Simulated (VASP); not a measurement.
# SbAs: electron bands, by element

SbAs, trigonal, space group R3̄m (No. 166), a = 4.078 Å and c = 10.980 Å. Calculated in VASP with the PBEsol functional (12 × 12 × 12 k-points). The size of the dots shows how much of each state lies on each element, as shares of the weight projected on atoms.

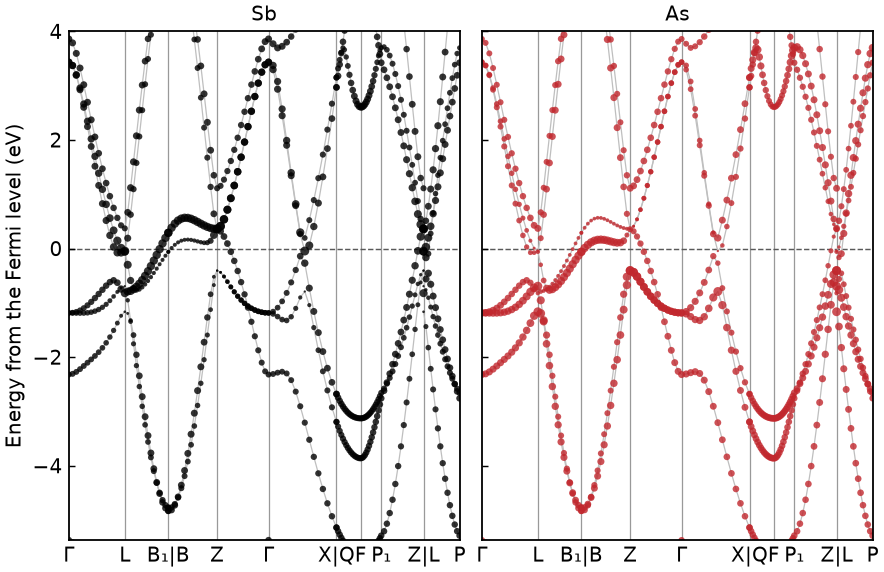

Within 0.3 eV of the Fermi level the states on these lines have 55 % of their weight on Sb and 45 % on As. Spin–orbit coupling is left out; with Sb in the crystal it would split and shift some of these bands, gaps included.

Measured cost: 39 s on 2 MPI ranks of Intel Xeon 6975P-C (Granite Rapids), shared host (VASP, SCF and bands, PBEsol, SbAs, 2 atoms, k-mesh 12×12×12, cutoff 400 eV).
